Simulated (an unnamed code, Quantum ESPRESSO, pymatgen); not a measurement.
# Ba2MnMoO6: relaxed cells against the measured structure, part 2 of 2

A determination of Ba2MnMoO6 (Zeitschrift fuer Naturforschung, Teil B. Anorganische Chemie, Organische Chemie 58 571 2003; from the Crystallography Open Database) has the symmetry Fm-3m by its coordinates and, in the standard setting, a = 8.1817 Å; the temperature isn't stated. Of 1 other database entry left by a screen for date, conditions and known doubts (one for each paper, copies merged, outliers from papers on other subjects dropped), 1 agrees within 0.3 % on the edges; its volume differs by -0.5 %. The runs start from another database entry of the same phase, one of these (a = 8.1680 Å). The calculations give a static lattice, without the thermal and zero-point expansion that the measured cell holds, so a cell somewhat smaller than measured can be the better one. The base settings aren't converged: a denser mesh moves the PBEsol volume by -0.4 %. How near does each level of theory come, and at what cost?

Plane-wave DFT relaxations.

So far, conv a (Å): step 2 (PBEsol, the base run) 7.98; step 3 (LDA) 7.79.

## 4. PBEsol+U (Mn 3.9 eV)

Level of this step: DFT, PBEsol+U, plane waves, PAW files of the set soft_1, scalar-relativistic, ferromagnetic start, cell and ions relaxed at zero pressure, no thermal or zero-point expansion; PAW set soft_1 (unnamed code).

A Hubbard U localises the open shell, which usually raises moments and volume.

input.yaml reads:

```yaml
crystal:
  lattice:
    - [0.0, 4.084, 4.084]
    - [4.084, 0.0, 4.084]
    - [4.084, 4.084, 0.0]
  atoms:
    - { symbol: Ba, position: [0.25, 0.25, 0.25] }
    - { symbol: Ba, position: [0.75, 0.75, 0.75] }
    - { symbol: Mn, position: [0.0, 0.0, 0.0], spin: 4.0 }
    - { symbol: Mo, position: [0.5, 0.5, 0.5], spin: 1.0 }
    - { symbol: O, position: [0.7357, 0.2643, 0.2643] }
    - { symbol: O, position: [0.2643, 0.7357, 0.2643] }
    - { symbol: O, position: [0.2643, 0.7357, 0.7357] }
    - { symbol: O, position: [0.7357, 0.2643, 0.7357] }
    - { symbol: O, position: [0.2643, 0.2643, 0.7357] }
    - { symbol: O, position: [0.7357, 0.7357, 0.2643] }
magnetization:
  spin_polarized: true
kpoints:
  mp_grid: { grid: [6, 6, 6] }
scf:
  occupations: { method: fermi_dirac, width: 0.05 }
hamiltonian:
  xc: pbesol
  pseudopotentials: { kind: paw, paw: { folder: soft_1 }, xc_functional: pbe }
  hubbard:
    sites: [{ species: Mn, l: d, u_eff: 3.9 }]
    projectors: ortho-atomic
relax:
  f_tol: 0.01
  max_steps: 60
  cell: { stress_tol: 0.02 }
output:
  forces: true
  stress: true
```

Started as:

```
$ dft run input.yaml --threads 4 --pin off --max-ram 16384MiB --backend cpu --events-out ev --progress --plain --runs-dir out
```

Numbers of over 12 decimals in the logs are rounded to 6 here.

The program printed:

```text
[...]
Crystal: 10 atoms, lattice volume = 136.235 Å³
Basis set: ecut = 420 eV, 2685 PW (Γ), exchange–correlation on 80×80×80 points (8 copies of the dense FFT grid, shifted against one another)
Bands: 55, of which v1, the nominal top of the filled ones, is band 43 counted from 1 (42 counted from 0)
Symmetry: 48 space group operations
[...]
- { symbol: Mo, position: [0.500000, 0.500000, 0.500000] }
    - { symbol: O, position: [0.735198, 0.264802, 0.264802] }
    - { symbol: O, position: [0.264802, 0.735198, 0.264802] }
    - { symbol: O, position: [0.264802, 0.735198, 0.735198] }
    - { symbol: O, position: [0.735198, 0.264802, 0.735198] }
    - { symbol: O, position: [0.264802, 0.264802, 0.735198] }
    - { symbol: O, position: [0.735198, 0.735198, 0.264802] }
[key lines of the parts left out:]
SCF converged after 5 iterations
Magnetization: 5.0000 μB (45.0000 up, 40.0000 down)
Free energy (F): -23864.965368 eV
Fermi energy:    11.731383 eV
P = ⅓ Tr σ = -0.0009 GPa (-0.009 kbar)
```

It took 34 s on 4 threads of Arm Neoverse V1, shared host; peak memory 0.73 GiB.

Conventional cell: a = 8.1602 Å (-0.26 %); volume 13.585 Å³ an atom; total moment 5.00 μB a primitive cell.

PBEsol+U (Mn 3.9 eV): volume error -0.8 %, against -7.3 % for PBEsol; the edges move by 2.28 % at most. The moment changes too, from 3.28 to 5.00 μB, and moment and volume are coupled.

## 5. r2SCAN

The meta-GGA r2SCAN adds the kinetic-energy density and is more flexible than a GGA; it wants a higher cutoff. The cutoff is 500 eV.

input.yaml: that of step 4 with these lines changed.

```diff
@@ -23,7 +23,4 @@
 hamiltonian:
-  xc: pbesol
-  pseudopotentials: { kind: paw, paw: { folder: soft_1 }, xc_functional: pbe }
-  hubbard:
-    sites: [{ species: Mn, l: d, u_eff: 3.9 }]
-    projectors: ortho-atomic
+  xc: r2scan
+  pseudopotentials: { kind: paw, paw: { folder: soft_1 } }
 relax:
```

The program printed:

```text
[...]
Crystal: 10 atoms, lattice volume = 136.235 Å³
Basis set: ecut = 500 eV, 3479 PW (Γ), exchange–correlation on 180×180×180 points (64 copies of the dense FFT grid, shifted against one another)
Bands: 55, of which v1, the nominal top of the filled ones, is band 43 counted from 1 (42 counted from 0)
Symmetry: 48 space group operations
[...]
- { symbol: Mo, position: [0.500000, 0.500000, 0.500000] }
    - { symbol: O, position: [0.735542, 0.264458, 0.264458] }
    - { symbol: O, position: [0.264458, 0.735542, 0.264458] }
    - { symbol: O, position: [0.264458, 0.735542, 0.735542] }
    - { symbol: O, position: [0.735542, 0.264458, 0.735542] }
    - { symbol: O, position: [0.264458, 0.264458, 0.735542] }
    - { symbol: O, position: [0.735542, 0.735542, 0.264458] }
[key lines of the parts left out:]
SCF converged after 12 iterations
Magnetization: 4.9919 μB (44.9959 up, 40.0041 down)
Free energy (F): -24223.527449 eV
Fermi energy:    11.933627 eV
P = ⅓ Tr σ = -0.0080 GPa (-0.080 kbar)
```

Elapsed: 45 s, on 4 threads; peak memory 1.1 GiB.

The PAW files were generated with PBE; the program regenerates their frozen core for this functional.

Conventional cell: a = 8.1839 Å (+0.03 %); volume 13.703 Å³ an atom; total moment 4.99 μB a primitive cell.

r2SCAN: volume error +0.1 %, against -7.3 % for PBEsol; the edges move by 2.58 % at most. The moment changes too, from 3.28 to 4.99 μB, and moment and volume are coupled.

## 6. PBEsol (QE, GBRV)

Another program, Quantum ESPRESSO, with other potentials tests how much of the PBEsol result belongs to the implementation.

pw.in reads:

```
&control
  calculation = 'vc-relax'
  pseudo_dir = './'
  outdir = './tmp'
  disk_io = 'none'
  tstress = .true.
  tprnfor = .true.
  forc_conv_thr = 3.89e-04
  etot_conv_thr = 1.0e-4
  nstep = 60
/
&system
  ibrav = 0
  nat = 10
  ntyp = 4
  ecutwfc = 40
  ecutrho = 240
  occupations = 'smearing'
  smearing = 'fd'
  degauss = 0.00367
  nspin = 2
  starting_magnetization(2) = 0.60
  starting_magnetization(3) = 0.40
/
&electrons
  conv_thr = 5.0e-08
  mixing_beta = 0.4
  electron_maxstep = 120
/
&ions
/
&cell
  press_conv_thr = 0.15
/
ATOMIC_SPECIES
  Ba 137.327 ba_pbesol_v1.uspp.F.UPF
  Mn 54.938 mn_pbesol_v1.5.uspp.F.UPF
  Mo 95.950 mo_pbesol_v1.uspp.F.UPF
  O 15.999 o_pbesol_v1.2.uspp.F.UPF
CELL_PARAMETERS angstrom
  0.00000000 4.08400000 4.08400000
  4.08400000 0.00000000 4.08400000
  4.08400000 4.08400000 0.00000000
ATOMIC_POSITIONS crystal
  Ba 0.25000000 0.25000000 0.25000000
  Ba 0.75000000 0.75000000 0.75000000
  Mn 0.00000000 0.00000000 0.00000000
  Mo 0.50000000 0.50000000 0.50000000
  O 0.73570000 0.26430000 0.26430000
  O 0.26430000 0.73570000 0.26430000
  O 0.26430000 0.73570000 0.73570000
  O 0.73570000 0.26430000 0.73570000
  O 0.26430000 0.26430000 0.73570000
  O 0.73570000 0.73570000 0.26430000
K_POINTS automatic
  6 6 6 0 0 0
```

Started as:

```
$ OMP_NUM_THREADS=1 mpirun -n 4 pw.x -nk 4 -in pw.in > pw.x.log
```

The program printed:

```text
Program PWSCF v.7.5 starts

     This program is part of the open-source Quantum ESPRESSO suite
     for quantum simulation of materials; please cite
         "P. Giannozzi et al., J. Phys.:Condens. Matter 21 395502 (2009);
         "P. Giannozzi et al., J. Phys.:Condens. Matter 29 465901 (2017);
         "P. Giannozzi et al., J. Chem. Phys. 152 154105 (2020);
          URL
[...]
0.00000000  -0.00000055   0.00000000            0.00       -0.08        0.00
   0.00000000   0.00000000  -0.00000055            0.00        0.00       -0.08

     Message from routine punch:
     Nothing written, as per user request (disk_io='none')

     [... timings left out ...]
=------------------------------------------------------------------------------=
   JOB DONE.
=------------------------------------------------------------------------------=
[key lines of the parts left out:]
!    total energy              =    -685.03881258 Ry
total magnetization       =     3.51 Bohr mag/cell
the Fermi energy is    13.0945 ev
convergence has been achieved in  15 iterations
```

Conventional cell: a = 8.0106 Å (-2.09 %); volume 12.851 Å³ an atom; total moment 3.51 μB a primitive cell.

PBEsol (QE, GBRV): volume error -6.1 %, against -7.3 % for PBEsol; the edges move by 0.40 % at most; the session doesn't test why, and the cutoff of that run wasn't checked.

## 7. r2SCAN+rVV10

Semilocal functionals miss long-range dispersion, so an attractive term is added, which should shrink the cell. rVV10 is a nonlocal functional of the density, not a sum over atom pairs. The cutoff is 500 eV.

input.yaml: that of step 5 with these lines changed.

```diff
@@ -25,2 +25,3 @@
   pseudopotentials: { kind: paw, paw: { folder: soft_1 } }
+  dispersion: rvv10
 relax:
```

Started as:

```
$ dft run input.yaml --threads 4 --pin off --max-ram 16384MiB --backend cpu --events-out ev --progress --plain --runs-dir out
```

The program printed:

```text
[...]
Crystal: 10 atoms, lattice volume = 136.235 Å³
Basis set: ecut = 500 eV, 3479 PW (Γ), exchange–correlation on 192×192×192 points (64 copies of the dense FFT grid, shifted against one another)
Bands: 55, of which v1, the nominal top of the filled ones, is band 43 counted from 1 (42 counted from 0)
Symmetry: 48 space group operations
[...]
- { symbol: Mn, position: [0, 0, 0] }
    - { symbol: Mo, position: [0.5, 0.5, 0.5] }
    - { symbol: O, position: [0.736185, 0.263815, 0.263815] }
    - { symbol: O, position: [0.263815, 0.736185, 0.263815] }
    - { symbol: O, position: [0.263815, 0.736185, 0.736185] }
    - { symbol: O, position: [0.736185, 0.263815, 0.736185] }
    - { symbol: O, position: [0.263815, 0.263815, 0.736185] }
    - { symbol: O, position: [0.736185, 0.736185, 0.263815] }
[key lines of the parts left out:]
SCF converged after 13 iterations
Magnetization: 4.9767 μB (44.9884 up, 40.0116 down)
Free energy (F): -24215.398741 eV
Fermi energy:    12.139509 eV
P = ⅓ Tr σ = 0.0020 GPa (0.020 kbar)
```

It took 67 s on 4 threads; peak memory 1.3 GiB.

Conventional cell: a = 8.1511 Å (-0.37 %); volume 13.539 Å³ an atom; total moment 4.98 μB a primitive cell.

r2SCAN+rVV10: volume error -1.1 %, against +0.1 % for r2SCAN; the edges move by 0.40 % at most.

## 8. PBEsol-D3(BJ)

A dispersion term is added to PBEsol, to see how much it pulls the cell in.

input.yaml: that of step 7 with these lines changed.

```diff
@@ -23,5 +23,5 @@
 hamiltonian:
-  xc: r2scan
-  pseudopotentials: { kind: paw, paw: { folder: soft_1 } }
-  dispersion: rvv10
+  xc: pbesol
+  pseudopotentials: { kind: paw, paw: { folder: soft_1 }, xc_functional: pbe }
+  dispersion: d3bj
 relax:
```

The program printed:

```text
[...]
Crystal: 10 atoms, lattice volume = 136.235 Å³
Basis set: ecut = 420 eV, 2685 PW (Γ), exchange–correlation on 80×80×80 points (8 copies of the dense FFT grid, shifted against one another)
Bands: 55, of which v1, the nominal top of the filled ones, is band 43 counted from 1 (42 counted from 0)
Symmetry: 48 space group operations
[...]
- { symbol: Mo, position: [0.5, 0.5, 0.5] }
    - { symbol: O, position: [0.749741, 0.250259, 0.250259] }
    - { symbol: O, position: [0.250259, 0.749741, 0.250259] }
    - { symbol: O, position: [0.250259, 0.749741, 0.749741] }
    - { symbol: O, position: [0.749741, 0.250259, 0.749741] }
    - { symbol: O, position: [0.250259, 0.250259, 0.749741] }
    - { symbol: O, position: [0.749741, 0.749741, 0.250259] }
[key lines of the parts left out:]
SCF converged after 9 iterations
Magnetization: 2.1794 μB (43.5897 up, 41.4103 down)
Free energy (F): -23868.375421 eV
Fermi energy:    13.966418 eV
P = ⅓ Tr σ = -0.0007 GPa (-0.007 kbar)
```

The job ended after 63 s (4 threads; peak memory 0.68 GiB).

Conventional cell: a = 7.8639 Å (-3.88 %); volume 12.158 Å³ an atom; total moment 2.18 μB a primitive cell.

PBEsol-D3(BJ): volume error -11.2 %, against -7.3 % for PBEsol; the edges move by 1.44 % at most. The moment changes too, from 3.28 to 2.18 μB, and moment and volume are coupled.

## 9. All runs together

| run | Δa (%) | ΔV (%) | largest atom shift from the start (Å) | wall time |
| --- | --- | --- | --- | --- |
| PBEsol | -2.48 | -7.3 | 0.076 | 57 s |
| LDA | -4.75 | -13.6 | 0.125 | 64 s |
| PBEsol+U (Mn 3.9 eV) | -0.26 | -0.8 | 0.004 | 34 s |
| r2SCAN | +0.03 | +0.1 | 0.001 | 45 s |
| PBEsol (QE, GBRV) | -2.09 | -6.1 | 0.066 | – |
| r2SCAN+rVV10 | -0.37 | -1.1 | 0.004 | 67 s |
| PBEsol-D3(BJ) | -3.88 | -11.2 | 0.110 | 63 s |

Shifts are changes of fractional coordinates times the final cell. The unnamed code times are on 4 threads of Arm Neoverse V1, shared host.

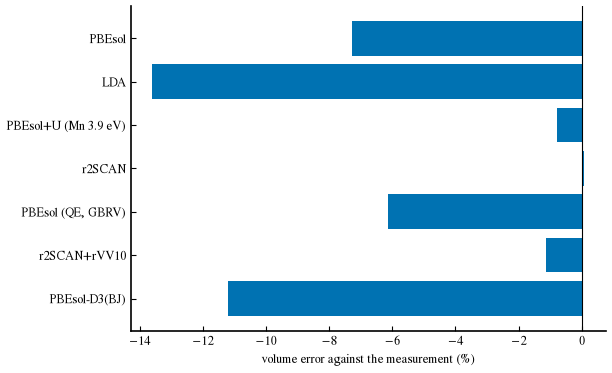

Volume error of each run; bars to the left are cells smaller than measured.

## 10. Outcome

* measured volume: 13.692 Å³ an atom
* range over the levels shown, base settings: -13.6 to +0.1 %
* a, r2SCAN: 8.1839 Å (measured 8.1817 Å)

What this shows: Among the levels shown here at base settings, second runs of a level in another program or with other potentials apart, nearest the measured volume is r2SCAN (+0.1 %) and furthest LDA (-13.6 %). Thermal and zero-point motion add to the measured volume, from a few tenths of a percent in stiff or open networks to a few percent in soft salts, soft metals and crystals of the lightest elements, and a static lattice lacks it, so the fair target lies somewhat below the measured value, by an amount that wasn't calculated. The other entries differ from the reference by up to 0.5 % in volume. The order among levels that lie close together is therefore not settled, and convergence was looked at for the base level at most. PBEsol adds 6.3 points of volume to LDA, and both lie below the measurement. Dispersion changes the volume by -1.2 points in r2SCAN+rVV10 and -3.9 points in PBEsol-D3(BJ). PBEsol (QE, GBRV) lands +1.1 points from the PBEsol run in the unnamed code; the session doesn't test why, and the cutoff of that run wasn't checked. The U moves the volume by +6.5 points, the total moment from 3.28 to 5.00 μB and the absolute one from 4.12 to 5.01 μB; what a given U does depends on the projectors. All magnetic runs start ferromagnetic and no other order was tried. Where the real compound is an antiferromagnet or a paramagnet, as most 3d oxides, halides and chalcogenides are, the errors mix the functional with the wrong order and are no fair test of it. The runs end metallic in PBEsol, LDA and PBEsol-D3(BJ) and with a gap in PBEsol+U (Mn 3.9 eV), r2SCAN and r2SCAN+rVV10, so part of the spread is a change of electronic state. A further PBEsol run with a denser mesh moved an edge by 0.12 % and the volume by -0.4 %, so the base settings aren't converged to better than that, and agreement or rank within it isn't safe. The base run ends metallic, which semilocal functionals often give for oxides and halides that have a gap; the true state of Ba2MnMoO6 wasn't checked here. Among the unnamed-code levels shown, wall times run from 34 s (PBEsol+U (Mn 3.9 eV)) to 67 s (r2SCAN+rVV10); they depend on the number of relaxation steps and on a shared host as well as on the functional. The series held 18 more runs that this account leaves out, of which 7 used unsound settings on purpose. A further level at base settings is among them, so «nearest», «furthest» and the ranges hold for the levels shown alone.

[Logs are printed without paths, hosts, clocks, repeated set-up lines and the standing remarks that a program may print on its own settings, such as how far it seeks lower states.]

[Hosts, paths, dates, database ids (printed as entryN), source tags and the programs' standing remarks are cut or masked in the printed files.]

[Quantum ESPRESSO's closing line is left out.]
